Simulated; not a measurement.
# HoZnO2: what a guessed cell relaxes into

Aim: relax a trial structure of HoZnO2 and see where it ends.

Method: DFT PBE, scalar-relativistic, plane waves, PAW; 4f electrons in the core of a trivalent norm-conserving potential.

## (1) The system as given

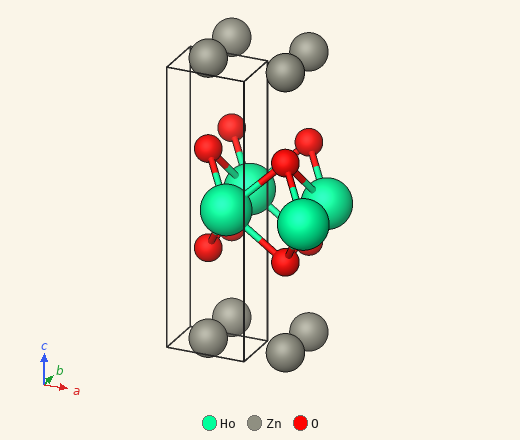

Start, viewed slightly off an axis; holmium green, zinc grey, oxygen red. 2×2×1 cells are drawn. Atoms on the faces are drawn again on the opposite ones.

Structure file:

```xyz
4
Lattice="2.8731 0.0000 0.0000 -1.4366 2.4882 0.0000 0.0000 0.0000 7.8052" Properties=species:S:1:pos:R:3 pbc="T T T"
Ho    1.4366    0.8294    3.9026
Zn    0.0000    1.6588    0.0000
O     0.0000    1.6588    5.2847
O     0.0000    1.6588    2.5205
```

Recipe of the guess: species swapped into a database cell of TaInSe2 (P-6m2, No. 187), with Ho on the Ta sites, Zn on the In sites and O on the Se sites. The dimensions are guesses.

## (2) The guess as it stands, on a coarse mesh

Input file input.yaml:

```yaml
crystal:
  lattice:
    - [2.8731062, 0.0, 0.0]
    - [-1.4365531, 2.48818296, 0.0]
    - [0.0, 0.0, 7.80519002]
  atoms:
    - { symbol: Ho, position: [0.66666667, 0.33333333, 0.5] }
    - { symbol: Zn, position: [0.33333333, 0.66666667, 0.0] }
    - { symbol: O, position: [0.33333333, 0.66666667, 0.67707682] }
    - { symbol: O, position: [0.33333333, 0.66666667, 0.32292318] }
basis:
  ecutwfc: 690
kpoints:
  mp_grid: { grid: [6, 6, 2] }
hamiltonian:
  xc: pbe
  pseudopotentials:
    kind: paw
    paw: { Ho: "pseudopotentials/pbe/nc/lanthanide_3plus/Ho.nc.paw" }
scf:
  occupations: { method: gaussian, width: 0.1 }
  lower_state_search: "off"
output:
  forces: true
  stress: true
  eigenvalues: true
```

Started as:

```
$ dft run input.yaml --threads 1 --pin off --max-ram 2560MiB --backend cpu --events-out ev --progress --plain --runs-dir out
```

The program printed, shortened:

```text
[...]
SCF converged after 12 iterations
Free energy (F): -5655.724880 eV
[...]
E sigma→0 (E₀):  -5655.715184 eV
Entropy (-TS):   -0.019392 eV (-4.848 meV/atom)
Fermi energy:    8.486279 eV
[...]
--- Forces (eV/Å), atoms counted from 1 ---
  atom   1  Ho    -0.00000000     0.00000000     0.00000000
  atom   2  Zn     0.00000000    -0.00000000     0.00000000
  atom   3  O     -0.00000000     0.00000000     0.27171057
  atom   4  O     -0.00000000     0.00000000    -0.27171057
[...]
--- Stress (GPa, compression-positive) ---
       38.544592      -0.000000       0.000000
       -0.000000      38.544592       0.000000
        0.000000       0.000000     -23.064928
  P = ⅓ Tr σ = 18.0081 GPa (180.081 kbar)
--- Band table (eV; the first three rows and the last of 14) ---
  k-point 0: bands = ["-37.8508", "-13.9457", "-11.5967", "-11.5967", "-8.2475", "-5.7337", "1.4072", "1.8738", "1.8738", "2.3251", "2.3251", "2.6626", "5.7266", "6.5796", "7.4773", "7.4773", "8.0986", "8.0986", "12.6743", "13.2250", "15.4306", "15.4306"]
[...]
```

It took 4.6 s on 1 thread of Arm Neoverse V1, shared host; peak memory 0.3 GiB.

The probe gives pressure 18.0 GPa, largest force 0.27 eV/Å, gap on this mesh none (metal). A cheap, loose relaxation comes first.

## (3) Coarse relaxation

input.yaml, as its differences from that of step 2:

```diff
@@ -26 +26,6 @@
   eigenvalues: true
+relax:
+  adjacent_minimum: "off"
+  f_tol: 0.04
+  max_steps: 70
+  cell: { stress_tol: 0.4 }
```

Started as:

```
$ dft run input.yaml --threads 1 --pin off --max-ram 2560MiB --backend cpu --events-out ev --progress --plain --runs-dir out
```

The program printed:

```text
Warning: RAYON_NUM_THREADS=1 ignored (pool sized by the plan → 1); use --threads N
Ho: read from a norm-conserving record beside PAW files; such a site has no one-centre terms, and under a hybrid no exact exchange with its core (scaled_semilocal), whatever hamiltonian.pseudopotentials.frozen_core_exchange says
Engine: dft, aarch64-unknown-linux-gnu
Pseudopotentials: kind: paw
Pseudopotential: Ho, nc, valence charge 11, recommended cutoff 680.284656 eV (normal), <dir>
Pseudopotential: Zn, paw, valence charge 12, recommended cutoff 420 eV (normal), Zn.paw
Pseudopotential: O, paw, valence charge 6, recommended cutoff 420 eV (normal), O.paw
Functional definition: PBE
  parameter kappa = 0.804
  parameter beta = 0.06672455060314922
  exchange = pbe_x(kappa = kappa, mu = beta*pi^2/3)
  correlation = pbe_c(beta = beta)
Crystal: 4 atoms, lattice volume = 55.798 Å³
Basis set: ecut = 690 eV, 2277 PW (Γ), exchange–correlation on 50×50×144 points (8 copies of the dense FFT grid, shifted against one another)
Bands: 22, of which v1, the nominal top of the filled ones, is band 18 counted from 1 (17 counted from 0)
Symmetry: 12 space group operations
Space group: P-6m2 (ITA 187), of the structure as read, at distance tolerance 3.8e-5 Å
k-points: 14 of 72 (time reversal used)
Non-local potential: Ho, projectors of the file, l = 0: 2, l = 1: 2, l = 2: 2, l = 3: 1
Non-local potential: Zn, projectors of the file, l = 0: 2, l = 1: 2, l = 2: 3, l = 3: 1
Non-local potential: O, projectors of the file, l = 0: 2, l = 1: 2, l = 2: 1
PAW form: soft (Blöchl's): semilocal exchange-correlation on the pseudo side does not see the compensation charge
PAW one-centre angular grid: Zn, 590 points (default); XC on 64 Gauss nodes
PAW one-centre angular grid: O, 110 points (default); XC on 64 Gauss nodes
Initial density: superposition of atomic densities (chi_scale 0.1, normalization cell, long waves kept (reshape's long-wave potential 0.60 eV rms))
Initial wavefunctions: pseudopotential atomic-orbital guess
Functional: x = pbe(κ = 0.804, μ = 0.2195149727645171), c = pbe(β = 0.06672455060314922)
SCF iter   1: F=—  HF=-5657.112440 eV  |F-HF|=—  |Δ(HF+E_count)|=         —  Δρ=7.77e-2  dr2=6.98e0  ethr=3.10e-3  ⟨swp⟩=5.9  Hψ=1615  notcnv=0
preconditioner: auto → none  [insulator: Δε(μ)=0.396 eV  Ē_g=14.298 eV  σ=0.100 eV  W_gap=0.84  n_scr=6 (ndim 8)  ℏωp=28.6 eV  f_vac=0.000  D(μ)=1.24/eV (n_scr^D=4)  ε∞_Penn≈5.0]
SCF iter   2: F=—  HF=-5658.272686 eV  |F-HF|=—  |Δ(HF+E_count)|=    1.16e0  Δρ=4.68e-2  dr2=1.45e1  ethr=3.10e-3  ⟨swp⟩=4.7  Hψ=895  notcnv=0  defer=5
SCF iter   3: F=—  HF=-5655.740673 eV  |F-HF|=—  |Δ(HF+E_count)|=    2.53e0  Δρ=2.20e-2  dr2=2.90e-1  ethr=3.10e-3  ⟨swp⟩=3.3  Hψ=641  notcnv=0  defer=2
SCF iter   4: F=—  HF=-5655.733228 eV  |F-HF|=—  |Δ(HF+E_count)|=   7.44e-3  Δρ=1.56e-2  dr2=3.49e-1  ethr=8.28e-4  ⟨swp⟩=2.9  Hψ=658  notcnv=0  defer=4
SCF iter   5: F=—  HF=-5655.730350 eV  |F-HF|=—  |Δ(HF+E_count)|=   2.88e-3  Δρ=1.14e-2  dr2=6.01e-2  ethr=8.28e-4  ⟨swp⟩=2.1  Hψ=398  notcnv=0  defer=4
SCF iter   6: F=—  HF=-5655.730355 eV  |F-HF|=—  |Δ(HF+E_count)|=   4.58e-6  Δρ=8.02e-3  dr2=7.13e-2  ethr=1.72e-4  ⟨swp⟩=1.9  Hψ=413  notcnv=0  defer=4
SCF iter   7: F=—  HF=-5655.725609 eV  |F-HF|=—  |Δ(HF+E_count)|=   4.75e-3  Δρ=2.65e-3  dr2=1.67e-3  ethr=1.72e-4  ⟨swp⟩=1.1  Hψ=342  notcnv=0  defer=3
SCF iter   8: F=—  HF=-5655.724913 eV  |F-HF|=—  |Δ(HF+E_count)|=   6.96e-4  Δρ=5.37e-4  dr2=1.44e-4  ethr=4.76e-6  ⟨swp⟩=2.4  Hψ=529  notcnv=0  defer=3
SCF iter   9: F=—  HF=-5655.724894 eV  |F-HF|=—  |Δ(HF+E_count)|=   1.91e-5  Δρ=2.61e-4  dr2=1.32e-4  ethr=4.11e-7  ⟨swp⟩=2.0  Hψ=414  notcnv=0  defer=3
SCF iter  10: F=—  HF=-5655.724885 eV  |F-HF|=—  |Δ(HF+E_count)|=   8.71e-6  Δρ=9.08e-5  dr2=1.15e-5  ethr=3.78e-7  ⟨swp⟩=1.0  Hψ=320  notcnv=0  defer=3
SCF iter  11: F=—  HF=-5655.724880 eV  |F-HF|=—  |Δ(HF+E_count)|=   5.13e-6  Δρ=1.12e-5  dr2=1.06e-7  ethr=3.28e-8  ⟨swp⟩=1.4  Hψ=318  notcnv=0  defer=3
SCF iter  12: F=-5655.724880 eV  HF=-5655.724880 eV  |F-HF|=1.40e-8  |Δ(HF+E_count)|=   3.28e-8  Δρ=5.01e-6  dr2=1.57e-8  ethr=2.86e-10  ⟨swp⟩=8.6  Hψ=1681  notcnv=0
SCF 1 converged in 12 iterations: F = -5655.724880 eV  dr2 = 1.57e-8
relax step   1: F+E_penalty+E_count = -5655.72487968 eV  Δ(F+E_penalty+E_count) = +0.000e0 eV  max|allowed force component| = 2.717e-1 eV/Å  Δτ_max = 0.0000 Å  P = +18.008 GPa  Ω = 55.798 Å³  (12 SCF iters, dr2 threshold 1.00e-7 eV, accepted)
Crystal: 4 atoms, lattice volume = 59.249 Å³
Basis set: ecut = 690 eV, 2493 PW (Γ), exchange–correlation on 50×50×144 points (8 copies of the dense FFT grid, shifted against one another)
Initial density: handed on by an earlier stage of this run
Initial wavefunctions: those handed on with the density
iter 1 solved again at ethr=5.83e-4 eV; its pass at ethr=3.10e-3 eV (dr2=2.04e-1 eV) is discarded
SCF iter   1: F=—  HF=-5657.156682 eV  |F-HF|=—  |Δ(HF+E_count)|=         —  Δρ=1.55e-2  dr2=2.05e-1  ethr=5.83e-4  ⟨swp⟩=1.4  Hψ=2622  notcnv=0
preconditioner: auto → none  [insulator: Δε(μ)=0.225 eV  Ē_g=13.961 eV  σ=0.100 eV  W_gap=0.79  n_scr=10 (ndim 8)  ℏωp=27.7 eV  f_vac=0.008  D(μ)=1.46/eV (n_scr^D=4)  ε∞_Penn≈4.9]
SCF iter   2: F=—  HF=-5657.115262 eV  |F-HF|=—  |Δ(HF+E_count)|=   4.14e-2  Δρ=5.15e-3  dr2=1.52e-2  ethr=5.83e-4  ⟨swp⟩=2.9  Hψ=481  notcnv=0
SCF iter   3: F=—  HF=-5657.112757 eV  |F-HF|=—  |Δ(HF+E_count)|=   2.51e-3  Δρ=2.12e-3  dr2=2.96e-3  ethr=4.36e-5  ⟨swp⟩=2.0  Hψ=569  notcnv=0  defer=1
SCF iter   4: F=—  HF=-5657.112595 eV  |F-HF|=—  |Δ(HF+E_count)|=   1.61e-4  Δρ=1.06e-3  dr2=2.72e-4  ethr=8.45e-6  ⟨swp⟩=2.2  Hψ=548  notcnv=0  defer=1
SCF iter   5: F=—  HF=-5657.112696 eV  |F-HF|=—  |Δ(HF+E_count)|=   1.01e-4  Δρ=3.60e-4  dr2=2.59e-5  ethr=7.77e-7  ⟨swp⟩=2.1  Hψ=524  notcnv=0  defer=1
SCF iter   6: F=—  HF=-5657.112717 eV  |F-HF|=—  |Δ(HF+E_count)|=   2.01e-5  Δρ=5.18e-5  dr2=7.41e-7  ethr=7.40e-8  ⟨swp⟩=2.1  Hψ=554  notcnv=0  defer=1
SCF iter   7: F=-5657.112717 eV  HF=-5657.112717 eV  |F-HF|=3.30e-9  |Δ(HF+E_count)|=   5.67e-7  Δρ=4.90e-6  dr2=1.36e-8  ethr=1.14e-9  ⟨swp⟩=10.6  Hψ=1990  notcnv=0
SCF 2 converged in 7 iterations: F = -5657.112717 eV  dr2 = 1.36e-8
relax step   2: F+E_penalty+E_count = -5657.11271709 eV  Δ(F+E_penalty+E_count) = -1.388e0 eV  max|allowed force component| = 6.691e-1 eV/Å  Δτ_max = 0.0087 Å  P = +9.329 GPa  Ω = 59.249 Å³  energy of the carried Pulay correction = -1.933e-4 eV  (7 SCF iters, dr2 threshold 4.00e-7 eV, accepted)
Crystal: 4 atoms, lattice volume = 59.769 Å³
Basis set: ecut = 690 eV, 2503 PW (Γ), exchange–correlation on 50×50×144 points (8 copies of the dense FFT grid, shifted against one another)
iter 1 solved again at ethr=1.61e-4 eV; its pass at ethr=3.10e-3 eV (dr2=5.62e-2 eV) is discarded
SCF iter   1: F=—  HF=-5658.035852 eV  |F-HF|=—  |Δ(HF+E_count)|=         —  Δρ=1.04e-2  dr2=5.64e-2  ethr=1.61e-4  ⟨swp⟩=2.0  Hψ=2710  notcnv=0
preconditioner: auto → Resta (q_TF=auto, 2.495 Å⁻¹)  ε∞=4.9  [insulator: Δε(μ)=0.225 eV  Ē_g=14.028 eV  σ=0.100 eV  W_gap=0.75  n_scr=22 (ndim 8)  ℏωp=27.6 eV  f_vac=0.002  D(μ)=1.28/eV (n_scr^D=4)  ε∞_Penn≈4.9]
SCF iter   2: F=—  HF=-5658.025455 eV  |F-HF|=—  |Δ(HF+E_count)|=   1.04e-2  Δρ=3.87e-3  dr2=7.28e-3  ethr=1.61e-4  ⟨swp⟩=2.1  Hψ=422  notcnv=0
SCF iter   3: F=—  HF=-5658.025366 eV  |F-HF|=—  |Δ(HF+E_count)|=   8.86e-5  Δρ=1.47e-3  dr2=7.09e-4  ethr=2.08e-5  ⟨swp⟩=2.3  Hψ=537  notcnv=0
SCF iter   4: F=—  HF=-5658.025480 eV  |F-HF|=—  |Δ(HF+E_count)|=   1.14e-4  Δρ=9.48e-4  dr2=3.90e-4  ethr=2.02e-6  ⟨swp⟩=3.1  Hψ=601  notcnv=0
SCF iter   5: F=—  HF=-5658.025327 eV  |F-HF|=—  |Δ(HF+E_count)|=   1.53e-4  Δρ=3.84e-4  dr2=8.21e-5  ethr=1.11e-6  ⟨swp⟩=3.0  Hψ=559  notcnv=0
SCF iter   6: F=—  HF=-5658.025318 eV  |F-HF|=—  |Δ(HF+E_count)|=   9.67e-6  Δρ=1.98e-4  dr2=1.59e-5  ethr=2.35e-7  ⟨swp⟩=2.1  Hψ=551  notcnv=0
SCF iter   7: F=—  HF=-5658.025316 eV  |F-HF|=—  |Δ(HF+E_count)|=   1.99e-6  Δρ=7.25e-5  dr2=2.56e-6  ethr=4.53e-8  ⟨swp⟩=2.1  Hψ=506  notcnv=0
SCF iter   8: F=-5658.025315 eV  HF=-5658.025315 eV  |F-HF|=8.06e-8  |Δ(HF+E_count)|=   4.23e-7  Δρ=1.49e-5  dr2=1.12e-7  ethr=1.14e-9  ⟨swp⟩=8.1  Hψ=2179  notcnv=0
SCF 3 converged in 8 iterations: F = -5658.025315 eV  dr2 = 1.12e-7
relax step   3: F+E_penalty+E_count = -5658.02531507 eV  Δ(F+E_penalty+E_count) = -9.126e-1 eV  max|allowed force component| = 7.159e-1 eV/Å  Δτ_max = 0.0418 Å  P = +5.353 GPa  Ω = 59.769 Å³  energy of the carried Pulay correction = -2.214e-4 eV  (8 SCF iters, dr2 threshold 4.00e-7 eV, accepted)
[... 12 lines left out ...]
relax step   4: F+E_penalty+E_count = -5658.58221943 eV  Δ(F+E_penalty+E_count) = -5.569e-1 eV  max|allowed force component| = 3.193e-1 eV/Å  Δτ_max = 0.0539 Å  P = +4.331 GPa  Ω = 59.384 Å³  energy of the carried Pulay correction = -2.006e-4 eV  (7 SCF iters, dr2 threshold 4.00e-7 eV, accepted)
[... 14 lines left out ...]
relax step   5: F+E_penalty+E_count = -5658.83165058 eV  Δ(F+E_penalty+E_count) = -2.494e-1 eV  max|allowed force component| = 4.273e-1 eV/Å  Δτ_max = 0.0161 Å  P = -0.268 GPa  Ω = 62.605 Å³  energy of the carried Pulay correction = -3.705e-4 eV  (9 SCF iters, dr2 threshold 4.00e-7 eV, accepted)
[... 13 lines left out ...]
relax step   6: F+E_penalty+E_count = -5658.85480182 eV  Δ(F+E_penalty+E_count) = -2.315e-2 eV  max|allowed force component| = 4.296e-2 eV/Å  Δτ_max = 0.0319 Å  P = +0.598 GPa  Ω = 61.762 Å³  energy of the carried Pulay correction = -3.269e-4 eV  (8 SCF iters, dr2 threshold 4.00e-7 eV, accepted)
[... 11 lines left out ...]
relax step   7: F+E_penalty+E_count = -5658.85548820 eV  Δ(F+E_penalty+E_count) = -6.864e-4 eV  max|allowed force component| = 3.198e-2 eV/Å  Δτ_max = 0.0002 Å  P = +0.207 GPa  Ω = 62.005 Å³  energy of the carried Pulay correction = -3.396e-4 eV  (6 SCF iters, dr2 threshold 4.00e-7 eV, accepted)
[... 11 lines left out ...]
relax step   8: F+E_penalty+E_count = -5658.87160868 eV  Δ(F+E_penalty+E_count) = -1.612e-2 eV  max|allowed force component| = 3.081e-2 eV/Å  Δτ_max = 0.0000 Å  P = +0.557 GPa  Ω = 62.005 Å³  stress off target by 7.05e-1 GPa  SCF on the basis re-selected at this cell (its energy is not comparable with the rows above)  (6 SCF iters)
[... 12 lines left out ...]
relax step   9: F+E_penalty+E_count = -5658.87244436 eV  Δ(F+E_penalty+E_count) = -8.357e-4 eV  max|allowed force component| = 2.272e-3 eV/Å  Δτ_max = 0.0007 Å  P = +0.032 GPa  Ω = 62.338 Å³  energy of the carried Pulay correction = -1.497e-5 eV  (6 SCF iters, dr2 threshold 4.00e-7 eV, accepted)
iter 1 solved again at ethr=4.03e-8 eV; its pass at ethr=3.10e-3 eV (dr2=1.41e-5 eV) is discarded
SCF iter   1: F=—  HF=-5658.872433 eV  |F-HF|=—  |Δ(HF+E_count)|=         —  Δρ=2.90e-5  dr2=1.07e-7  ethr=4.03e-8  ⟨swp⟩=4.8  Hψ=2734  notcnv=0
preconditioner: auto → Kerker (q_TF=auto, 2.478 Å⁻¹)  [metal: Δε(μ)=0.067 eV  Ē_g=13.898 eV  σ=0.100 eV  W_gap=0.36  n_scr=22 (ndim 8)  ℏωp=27.0 eV  f_vac=0.001  D(μ)=4.72/eV (n_scr^D=48)]
SCF iter   2: F=—  HF=-5658.872458 eV  |F-HF|=—  |Δ(HF+E_count)|=   2.45e-5  Δρ=1.55e-5  dr2=6.02e-8  ethr=3.06e-10  ⟨swp⟩=2.7  Hψ=616  notcnv=0
SCF iter   3: F=—  HF=-5658.872460 eV  |F-HF|=—  |Δ(HF+E_count)|=   2.39e-6  Δρ=6.98e-6  dr2=3.36e-8  ethr=1.72e-10  ⟨swp⟩=2.0  Hψ=469  notcnv=0
SCF iter   4: F=—  HF=-5658.872460 eV  |F-HF|=—  |Δ(HF+E_count)|=   1.69e-7  Δρ=4.52e-6  dr2=7.58e-9  ethr=9.59e-11  ⟨swp⟩=2.3  Hψ=464  notcnv=0
SCF iter   5: F=-5658.872460 eV  HF=-5658.872460 eV  |F-HF|=1.25e-9  |Δ(HF+E_count)|=   1.99e-7  Δρ=1.67e-6  dr2=2.55e-9  ethr=7.31e-12  ⟨swp⟩=4.6  Hψ=1601  notcnv=0
SCF 10 converged in 5 iterations: F = -5658.872460 eV  dr2 = 2.55e-9
relax step  10: F+E_penalty+E_count = -5658.87246038 eV  Δ(F+E_penalty+E_count) = -1.601e-5 eV  max|allowed force component| = 2.276e-3 eV/Å  Δτ_max = 0.0000 Å  P = +0.032 GPa  Ω = 62.338 Å³  stress off target by 4.24e-2 GPa  SCF on the basis re-selected at this cell (its energy is not comparable with the rows above)  (5 SCF iters)
basis re-selected at this cell: Δ(F+E_penalty+E_count) = -1.601e-5 eV, ΔP = +0.000 GPa vs the last step (what re-selecting the basis moved, of the pressure what is left beyond the Pulay correction that the steps carried, after the strain that the cell walked since its last selection, with what the two solves' SCF thresholds leave and, on support functions, any second-order correction that the steps lacked; it is no measure of the basis error at this ecutwfc). This SCF's stress stands 4.24e-2 GPa from its target on what of the cell is left free (relax.cell.stress_tol is 4.00e-1 GPa) and its largest allowed force component is 2.28e-3 eV/Å (relax.f_tol is 4.00e-2 eV/Å): within both
SCF converged after 5 iterations
Free energy (F): -5658.872460 eV
Harris-Foulkes:  -5658.872460 eV  (|F-HF|=1.25e-9)
Internal energy: -5658.848862 eV  (E = F + TS)
E sigma→0 (E₀):  -5658.860661 eV
Entropy (-TS):   -0.023598 eV (-5.900 meV/atom)
Fermi energy:    9.753145 eV
--- Per-component energies (eV) ---
  E_band       = -112.416974
  E_kinetic    = 777.220512
  E_local      = -3085.985242  (includes V_loc(G=0)·N_el)
  E_nonlocal   = 726.560775
  E_hartree    = 1192.488801
  E_xc         = -587.019516
  E_vxc        = -444.947090  (∫ρ·V_xc dr)
  E_paw        = -2145.026589  (= ΣΔE_a)
  E_vpaw       = -470.243518  (= ΣTr[D̂ρ^β])
  E_aug_tail   = 0.000568  (compensation charges beyond the density's cutoff)
  E_ewald      = -2537.088173
  E_smearing   = -0.023598  (= −TS)
  E_closure    = -0.000000  (closes the sum)
  Σ components = -5658.872460   (vs F -5658.872460, Δ=0.00e0)
--- Forces (eV/Å), atoms counted from 1 ---
  atom   1  Ho     0.00000000     0.00000000     0.00000000
  atom   2  Zn     0.00000000    -0.00000000     0.00000000
  atom   3  O      0.00000000     0.00000000     0.00227585
  atom   4  O      0.00000000     0.00000000    -0.00227585
  max |Σ_I F_I| component: 2.84e-16 eV/Å
--- Stress (GPa, compression-positive) ---
        0.042411       0.000000       0.000000
        0.000000       0.042411       0.000000
        0.000000       0.000000       0.011289
  P = ⅓ Tr σ = 0.0320 GPa (0.320 kbar)
--- Band table (eV; the first three rows and the last of 14) ---
  k-point 0: bands = ["-39.6422", "-14.9578", "-14.2143", "-14.2143", "-9.9356", "-8.3200", "1.2530", "2.4217", "2.4217", "2.5337", "2.5337", "2.7073", "4.9093", "4.9093", "5.6453", "5.8757", "5.8757", "7.7523", "12.3731", "13.2441", "14.1565", "14.1565"]
  k-point 1: bands = ["-39.6422", "-14.9630", "-14.2143", "-14.2143", "-9.8376", "-8.4561", "2.2228", "2.4214", "2.4214", "2.5181", "2.5181", "2.7907", "3.4567", "5.1187", "5.1187", "5.6492", "5.6492", "9.8208", "11.0591", "12.8042", "14.2938", "14.2938"]
  k-point 2: bands = ["-39.6238", "-14.8484", "-14.6083", "-14.2703", "-9.6013", "-8.4851", "1.4088", "2.3954", "2.4694", "2.4701", "2.5168", "2.9577", "4.5342", "5.1395", "5.3632", "5.6877", "6.0735", "8.2505", "11.5436", "13.7249", "13.8432", "14.4411"]
  k-point 13: bands = ["-39.5585", "-15.3877", "-14.8204", "-14.4177", "-9.2072", "-8.5826", "2.2000", "2.3153", "2.3810", "2.4588", "2.4635", "3.7946", "3.8628", "4.9003", "5.5640", "5.6303", "5.6872", "10.9888", "11.7180", "11.7426", "12.9363", "13.3256"]
--- Relaxed structure (8 steps of the walk, 8 accepted, 2 SCFs on fresh bases) ---
  F+E_penalty+E_count = -5658.87246038 eV   max|allowed force component| = 2.276e-3 eV/Å   (the final SCF, on the basis selected at the relaxed cell)
  cell:  # Å, volume = 62.3379 Å³
    - [3.3548080503217093, -7.722982830748174e-34, 0.0]
    - [-1.6774040251608546, 2.9053489963991437, 0.0]
    - [0.0, 0.0, 6.39567106964663]
  atoms:
    - { symbol: Ho, position: [0.6666666666666666, 0.3333333333333333, 0.49999999999999994] }
    - { symbol: Zn, position: [0.3333333333333333, 0.6666666666666666, 0.0] }
    - { symbol: O, position: [0.3333333333333333, 0.6666666666666666, 0.690305204685644] }
    - { symbol: O, position: [0.3333333333333333, 0.6666666666666666, 0.3096947953143556] }
```

Run time: 50 s. Hardware: 1 thread of Arm Neoverse V1, shared host; peak memory 0.33 GiB.

Step by step:

| step | E - E(step 1) (eV/cell) | largest force component (eV/Å) | pressure (GPa) | volume (Å³) |
| --- | --- | --- | --- | --- |
| 1 | 0.0000 | 0.2717 | 18.01 | 55.80 |
| 2 | -1.3878 | 0.6691 | 9.33 | 59.25 |
| 3 | -2.3004 | 0.7159 | 5.35 | 59.77 |
| 4 | -2.8573 | 0.3192 | 4.33 | 59.38 |
| 5 | -3.1068 | 0.4273 | -0.27 | 62.61 |
| 6 | -3.1299 | 0.0430 | 0.60 | 61.76 |
| 7 | -3.1306 | 0.0320 | 0.21 | 62.01 |
| 8 | -3.1467 | 0.0308 | 0.56 | 62.01 |
| 9 | -3.1476 | 0.0023 | 0.03 | 62.34 |
| 10 | -3.1476 | 0.0023 | 0.03 | 62.34 |

Step 1 is the start. Steps 8, 10 each repeat the geometry before them on a plane-wave basis chosen anew, so the energy can jump there without any move.

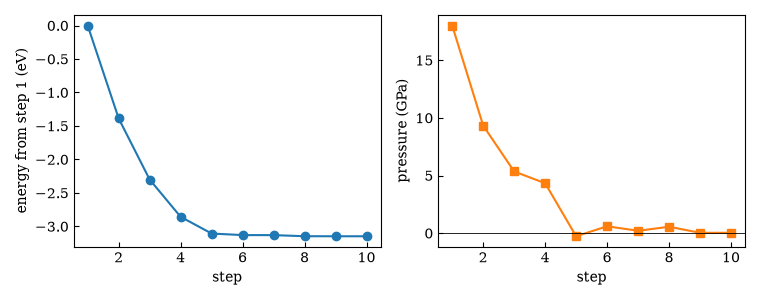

Energy and pressure along the relaxation.

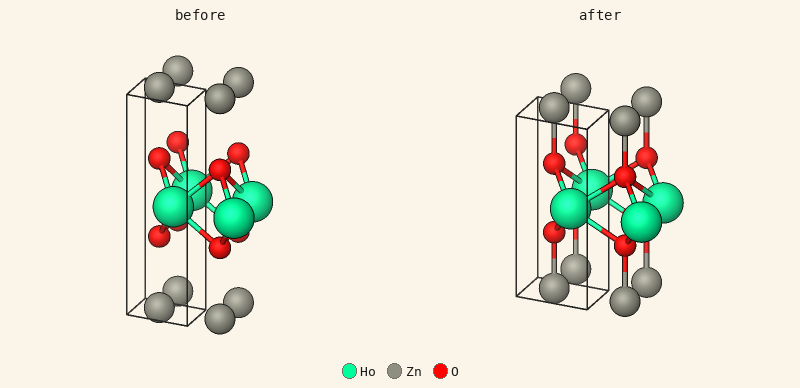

Before and after, at one scale.

|  | before | after | change |
| --- | --- | --- | --- |
| a (Å) | 2.873 | 3.355 | +16.8 % |
| b (Å) | 2.873 | 3.355 | +16.8 % |
| c (Å) | 7.805 | 6.396 | -18.1 % |
| volume (Å³/atom) | 13.95 | 15.58 | +11.7 % |
| shortest distance (Å) | 2.159 | 1.981 | -8.3 % |
| space group (0.01 Å) | P-6m2 | P-6m2 | same |

Forces and stress were held to the start's 12 operations: a distortion of lower symmetry was not tested.

[end of part 1 of 2]
